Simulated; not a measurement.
# GaN (P6_3mc): Cu_i (void), q = 0, part 2 of 2

Wanted: the geometry of Cu_i (void) at charge 0 in GaN (P6_3mc), and the states that it brings. We take a cell of 72 host atoms with 1 Cu put in.

Plane-wave PAW DFT, r2SCAN; relaxation and single points of a defect supercell.

So far: The starting structure; Geometry, r2SCAN.

**3. Single point on the relaxed structure**

Level of this step: plane-wave PAW DFT, r2SCAN; single point of a neutral defect supercell on the structure relaxed with r2SCAN; PAW set soft_1.

The relaxed structure is kept and the sampling changed to a 2×2×2 shifted mesh. This run also reports how far each state near the gap is spread, and the spin density at the nuclei.

The sampling is now a 2×2×2 shifted mesh.

q0_M1.point/input.yaml reads:

```yaml
crystal:
  checkpoint: "../q0_M1.relax.run"
  host: checkpoint
basis:
  ecutwfc: 500
  xc_grid: 2
hamiltonian:
  xc: r2scan
  pseudopotentials: { kind: paw, paw: { folder: soft_1 } }
kpoints:
  mp_grid: { grid: [2, 2, 2], shift: [0.5, 0.5, 0.5] }
magnetization:
  spin_polarized: true
  initial_magnetization: 1
  spin_locking: { lock_magnetization: hard }
scf:
  occupations: { method: fermi_dirac, width: 0.01 }
  max_iter: 60
output:
  forces: true
  eigenvalues: true
  charged_corrections:
    epsilon: [5.83, 5.83, 6.02]
    static_epsilon: [10.1, 10.1, 11.19]
    defect_position: [0.666667, 0.666667, 0.09375]
  eigenstates: { localisation: true }
  populations: true
  efg: {}
  band_densities: [{ bands: [v1, v1] }, { bands: [c1, c1] }]
  write_density: true
  write_potential: true
  volumetric_format: npy
checkpoint:
  read: "../q0_M1.relax.run"
  write: "../q0_M1.point.run"
  compress: false
  write_wavefunctions: false
  write_every: 100000
```

The run is started by

```console
$ dft run input.yaml --threads 4 --pin off --max-ram 15073MiB --backend cpu --events-out ev --progress --plain --runs-dir out
```

Numbers of over 12 decimals in the logs are rounded to 6 here.

What it wrote:

```text
[...]
crystal.checkpoint: the structure is that of <dir>, a `relax` run, at its step 9: its result, under r2scan at a charge of 0 e; 73 atoms read, 0 with a starting moment; crystal.structure_sha256 for this input is
[...]
Crystal: 73 atoms, lattice volume = 818.845 Å³
Basis set: ecut = 500 eV, 20899 PW (Γ), exchange–correlation on 144×144×160 points (8 copies of the dense FFT grid, shifted against one another)
Bands: 407, of which v1, the nominal top of the filled ones, is band 334 counted from 1 (333 counted from 0)
Symmetry: 1 space group operations
[...]
k-points: 4 of 8 (time reversal used)
[...]
Stability of the state it starts from, as read at its close in the collinear treatment: not read, because the mixer in use, unlike msr1, does not test its closes by its own steps (another_mixer); its run was given moments
Starting moments: Σ|m| = 1 μB on 73 of 73 sites; this step starts from the density that it was given
[...]
SCF iter  12: F=-156975.092555 eV  HF=-156975.092555 eV  |F-HF|=9.95e-9  |Δ(HF+E_count)|=   3.29e-8  Δρ=7.23e-7 (↑7.23e-7 ↓6.89e-7)  dr2=7.37e-9  dr2_τ=7.80e-11  dr2_m=4.79e-10  M=1.000 μB ∫|m|=1.112 μB  ethr=5.35e-12  ⟨swp⟩=6.0  Hψ=16628  notcnv=0
SCF 1 converged in 12 iterations: F = -156975.092555 eV  dr2 = 7.37e-9
[...]
this state was not tested for a lower state beside it, because the mixer in use, unlike msr1, does not test its closes by its own steps (another_mixer; see scf.mixing.algorithm and scf.lower_state_search)
SCF converged after 12 iterations
Magnetization: 1.0000 μB (334.0000 up, 333.0000 down)
Absolute magnetization: 1.1011 μB (∫|ρ↑−ρ↓|, with the PAW one-centre terms)
[...]
Per-site moments (μB) at R_I (Å): [(0.0007833, 0.799243), (0.00101293, 0.799834), (0.00806088, 0.801350), [... 70 left out ...]
Free energy (F): -156975.092555 eV
[...]
Internal energy: -156975.092555 eV  (E = F + TS)
E sigma→0 (E₀):  -156975.092555 eV
Fermi energy:    13.049570 (↑ 13.450382, ↓ 11.406579) eV
[...]
--- Forces (eV/Å), atoms counted from 1 ---
  atom   1  Ga    -0.01816075    -0.00532246     0.02068952
  atom   2  Ga     0.01714116    -0.02098258     0.00771748
  [... 33 atoms left out ...]
  atom  36  N      0.12309472     0.10207188    -0.13141824
  [... 1 atom left out ...]
  atom  38  Ga    -0.18349239    -0.12948833    -0.07787835
  atom  39  N      0.00976297     0.20252785     0.17079888
  [... 7 atoms left out ...]
  atom  47  N      0.12350724    -0.09410647     0.12066023
  [... 12 atoms left out ...]
  atom  60  N     -0.12466493     0.07136325    -0.14813535
  [... 1 atom left out ...]
  atom  62  Ga     0.18882902    -0.09611241    -0.06672683
  [... 5 atoms left out ...]
  atom  68  N     -0.02609658    -0.17963651    -0.14480726
  [... 1 atom left out ...]
  atom  70  Ga     0.04197648     0.19976855    -0.06191910
  atom  71  N     -0.14579816    -0.10726235     0.13153988
  [... 1 atom left out ...]
  atom  73  Cu     0.02464799    -0.01049011     0.05510199
  max |Σ_I F_I| component: 6.65e-3 eV/Å
--- PAW observables at the nuclei: V_zz in 10²¹ V/m², potentials from the cell's mean, atoms counted from 1 ---
  [... 70 lines on atoms farther from the defect left out ...]
  atom  36  N  V_zz =    +1.563566   η = 0.0131   by run symmetry: allowed
            electrostatic potential = -518.038290 V   contact ρ = 1413.497862 e/Å³   contact ρ_s (e/Å³): all electrons +1.174112, valence +1.167122
  [... 2 lines on atoms farther from the defect left out ...]
  atom  38  Ga V_zz =    +6.385754   η = 0.9274   by run symmetry: allowed
[...]
atom  39  N  V_zz =    +0.410962   η = 0.5956   by run symmetry: allowed
[...]
atom  47  N  V_zz =    +0.350802   η = 0.2895   by run symmetry: allowed
[...]
atom  60  N  V_zz =    +1.627039   η = 0.0137   by run symmetry: allowed
[...]
atom  62  Ga V_zz =    +6.337457   η = 0.8902   by run symmetry: allowed
[...]
atom  68  N  V_zz =    +1.554622   η = 0.0221   by run symmetry: allowed
[...]
atom  70  Ga V_zz =    +6.418614   η = 0.9284   by run symmetry: allowed
[...]
atom  71  N  V_zz =    +0.410249   η = 0.5390   by run symmetry: allowed
[...]
atom  73  Cu V_zz =    +7.552440   η = 0.0336   by run symmetry: allowed
[...]
--- Band table (eV; the first three rows and the last of 8) ---
[...]
[... further k-points left out ...]
--- Löwdin populations: 73 sites ---
  site symbol       q [e]    m [muB]
     0     Ga     12.1487     0.0046
     1     Ga     12.1524     0.0056
  [... 33 atoms left out ...]
    35      N      5.8491     0.0495
  [... 1 atom left out ...]
    37     Ga     12.2626     0.0232
    38      N      5.8169     0.0497
  [... 7 atoms left out ...]
    46      N      5.8171     0.0485
  [... 12 atoms left out ...]
    59      N      5.8492     0.0496
  [... 1 atom left out ...]
    61     Ga     12.2611     0.0219
  [... 5 atoms left out ...]
    67      N      5.8493     0.0488
  [... 1 atom left out ...]
    69     Ga     12.2615     0.0223
    70      N      5.8169     0.0490
  [... 1 atom left out ...]
    72     Cu     18.1269     0.0768
  spilling = 0.001817 (of n_electrons = 667.000000)
--- Band densities, each state counted as filled ---
  window                                       electrons  max residual (eV)  cut levels
  bands: [v1, v1]                    1.000000 + 1.000000             1.6e-4           0
  bands: [c1, c1]                    1.000000 + 1.000000             1.7e-4           0
```

Elapsed: 9.1 min, on 4 threads of Arm Neoverse V2, shared host; peak memory 8.2 GiB; 34 min of CPU time.

Under r2SCAN at a 2×2×2 shifted mesh the largest force component on this structure is 0.20 eV/Å, so it isn't at rest in these settings.

States next to the filling edge at the first k-point, on the run's own zero (eigenstates.tsv). The participation number counts the atoms that a state is spread over, of 73; bands count from 0.

| spin | band | energy (eV) | occupation | participation | largest share on | share |
| --- | --- | --- | --- | --- | --- | --- |
| down | 327 | 9.250 | 1.00 | 19.3 | Cu73 | 0.19 |
| down | 328 | 9.333 | 1.00 | 12.6 | Cu73 | 0.24 |
| down | 329 | 9.423 | 1.00 | 29.8 | Cu73 | 0.11 |
| down | 330 | 9.454 | 1.00 | 27.1 | Cu73 | 0.12 |
| down | 331 | 9.653 | 1.00 | 5.8 | Cu73 | 0.39 |
| down | 332 | 9.819 | 1.00 | 5.8 | Cu73 | 0.38 |
| down | 333 | 13.421 | 0.00 | 42.8 | Cu73 | 0.08 |
| down | 334 | 13.996 | 0.00 | 37.4 | Cu73 | 0.11 |
| down | 335 | 14.397 | 0.00 | 61.6 | N44 | 0.03 |
| down | 336 | 14.476 | 0.00 | 55.4 | Ga33 | 0.04 |
| down | 337 | 14.584 | 0.00 | 63.4 | Ga65 | 0.03 |
| up | 328 | 9.297 | 1.00 | 12.6 | Cu73 | 0.24 |
| up | 329 | 9.388 | 1.00 | 31.6 | Cu73 | 0.10 |
| up | 330 | 9.413 | 1.00 | 28.2 | Cu73 | 0.12 |
| up | 331 | 9.604 | 1.00 | 6.2 | Cu73 | 0.38 |
| up | 332 | 9.766 | 1.00 | 6.0 | Cu73 | 0.37 |
| up | 333 | 13.226 | 1.00 | 25.3 | Cu73 | 0.14 |
| up | 334 | 13.849 | 0.00 | 48.7 | Cu73 | 0.08 |
| up | 335 | 14.349 | 0.00 | 61.2 | Ga41 | 0.03 |
| up | 336 | 14.412 | 0.00 | 54.6 | Ga33 | 0.04 |
| up | 337 | 14.539 | 0.00 | 62.3 | N68 | 0.03 |
| up | 338 | 14.675 | 0.00 | 66.4 | N60 | 0.03 |

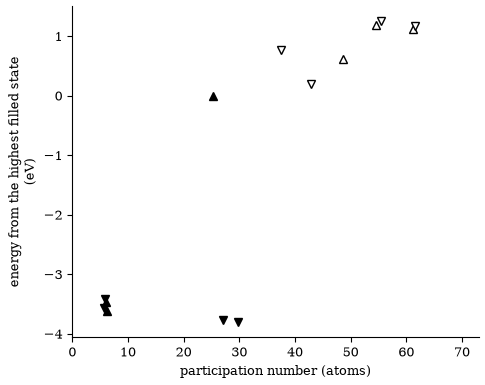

States next to the filling edge at the first k-point: energy against spread. Filled marks are occupied, open marks empty; triangles up and down are the spins.

Löwdin populations of the atoms near the centre, and their excess over far atoms of the same element, which can also hold differences between inequivalent host sites (the log counts sites from 0):

```
atom  distance from the centre (Å)  electrons  excess
Cu73                          0.36     18.127       -
Ga62                          2.14     12.261   0.111
Ga70                          2.15     12.262   0.111
Ga38                          2.15     12.263   0.112
 N60                          2.16      5.849   0.027
 N68                          2.16      5.849   0.027
 N36                          2.17      5.849   0.027
 N71                          2.52      5.817  -0.005
```

The largest moments in the atoms' spheres: N39 0.04, N71 0.04, N47 0.04, N36 0.04, N60 0.04, N68 0.04 μB.

Isotropic hyperfine couplings from the contact spin densities (Fermi contact term with core polarisation, no dipolar part), the largest:

```csv
atom,isotope,distance from the centre (Å),contact spin density (e/Å³),A (MHz)
Cu73,63Cu,0.36,6.39,1123.3
Ga57,69Ga,4.05,1.11,177.3
Ga38,69Ga,2.15,1.06,169.3
Ga62,69Ga,2.14,1.06,168.6
Ga70,69Ga,2.15,1.02,162.8
Ga9,69Ga,4.06,0.975,155.5
Ga49,69Ga,4.05,0.958,152.7
Ga45,69Ga,4.06,0.780,124.3
Ga69,69Ga,4.06,0.727,116.0
Ga37,69Ga,4.07,0.724,115.5
```

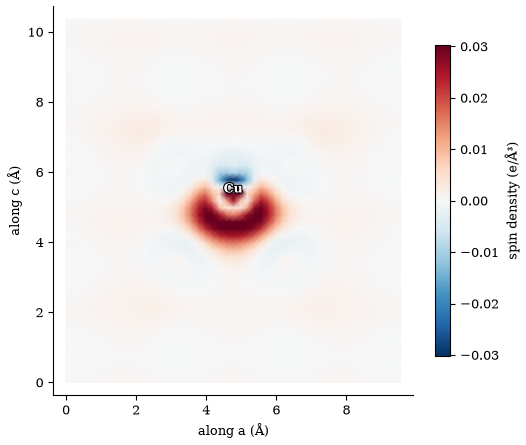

Spin density in the ac plane at fractional y = 0.667, through the centre, with atoms of Cu within 0.45 Å of it.

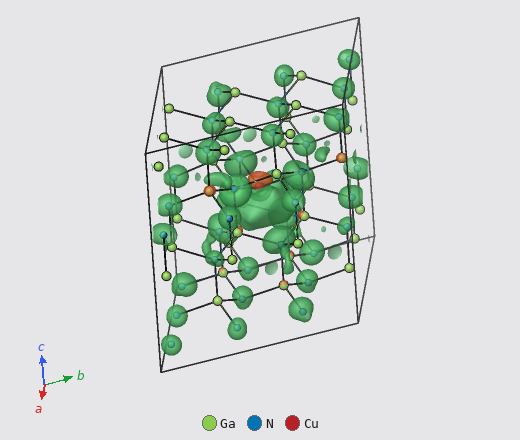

Surfaces of spin density = ±0.0058 e/Å³, which hold about 50 % of the integral of its size. The two colours are the two signs. Bonds to atoms that aren't drawn are left out.

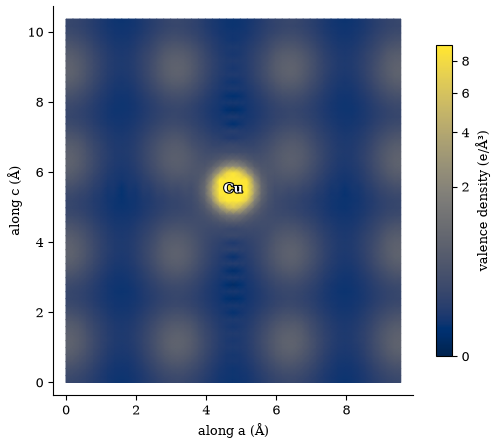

Valence density in the ac plane at fractional y = 0.667, through the centre, with atoms of Cu within 0.45 Å of it. It is the smooth field of the valence electrons, not physical close to the nuclei. The colour scale is stretched toward low values.

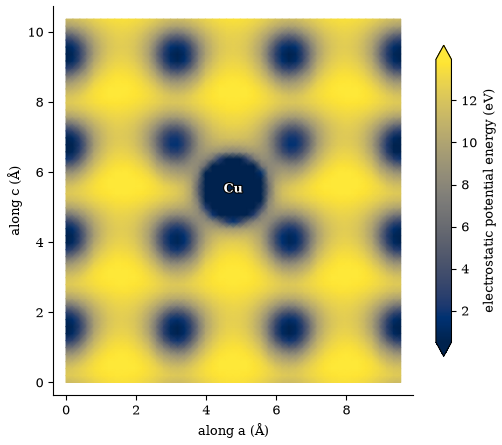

Electrostatic potential energy in the ac plane at fractional y = 0.667, through the centre, with atoms of Cu within 0.45 Å of it. With pseudopotentials it is smooth inside the atoms' cores, unlike the true potential.

From the caveats of place-levels on the r2SCAN run of this state at a 2×2×2 shifted mesh, each cut to its opening words:

- charge 0 (1 μB): a band-filling correction moves a carrier to the host's band edge, which changes its energy by -0.695 eV
- charge 0 (1 μB): its displacements don't fall off away from the defect: farther atoms stand 0.015 Å off the host's places
- charge 0 (1 μB): its moments are held at its close (magnetization.spin_locking), by a field of 0.178 eV a Bohr magneton, and its energy and levels are of the state that this [...]
- charge 0 (1 μB): flagged: stability check not made

**4. Outcome**

```yaml
charge: 0
total_moment: 1.00 μB, locked in the input
energy_gained_in_the_first_finished_relaxation_of_this_state_as_set_up: 3.50 eV, from the start as set up
largest_displacement_from_the_places_given_at_the_start: 0.36 Å
neighbours_of_cu73: N 2.01, N 2.01, N 2.02, Ga 2.34, Ga 2.34, Ga 2.35, Ga 2.35, Ga 2.36, Ga 2.37 Å
states_at_the_filling_edge: highest filled above lowest empty
largest_moment_in_an_atom_s_sphere: 0.04 μB on N39; 5 others come within a tenth of that
```

What this shows: At charge 0 the cell relaxes by 3.50 eV from its start (a figure that depends in part on that start) in its first finished relaxation; after the last one (r2SCAN) atoms stand up to 0.36 Å from the places given at the start. place-levels (r2SCAN) holds charge 0 at 1 μB, and puts (+1/0) at 2.54 eV (with band filling) above the valence top, with a gap of 2.35 eV. The energy fell by 3.504 eV from the randomly displaced start; against the sites as typed, Cu73 ends farthest off, by 0.36 Å, once the mean shift is taken out. Under r2SCAN at a 2×2×2 shifted mesh, the highest filled level lies above the lowest empty one, over k-points or spin channels, under a smearing of 0.01 eV. Under r2SCAN at a 2×2×2 shifted mesh, the place-levels run that reads this state adds a band-filling term of -0.70 eV, which it does where it finds carriers beyond a band edge of the host. Under r2SCAN the spin or a carrier reads as spread out; as far as it is, those hyperfine couplings shrink as the cell grows and aren't those of a centre alone. What this leaves open: r2SCAN makes the gap too small and tends to spread out bound carriers; force components of up to 0.20 eV/Å remain in a run at the final settings.

[Logs are printed without paths, hosts, clocks, repeated set-up lines and the standing remarks that a program may print on its own settings, such as how far it seeks lower states.]

[Hosts, paths, dates, database ids (printed as entryN), source tags and the programs' standing remarks are cut or masked in the printed files.]

[A defect's name tells the site on which it was built; relaxed atoms can leave that site.]

[For some hosts the program warned that the k-mesh of the response run may be too coarse for force constants and the static dielectric constant; such warnings are not shown here.]
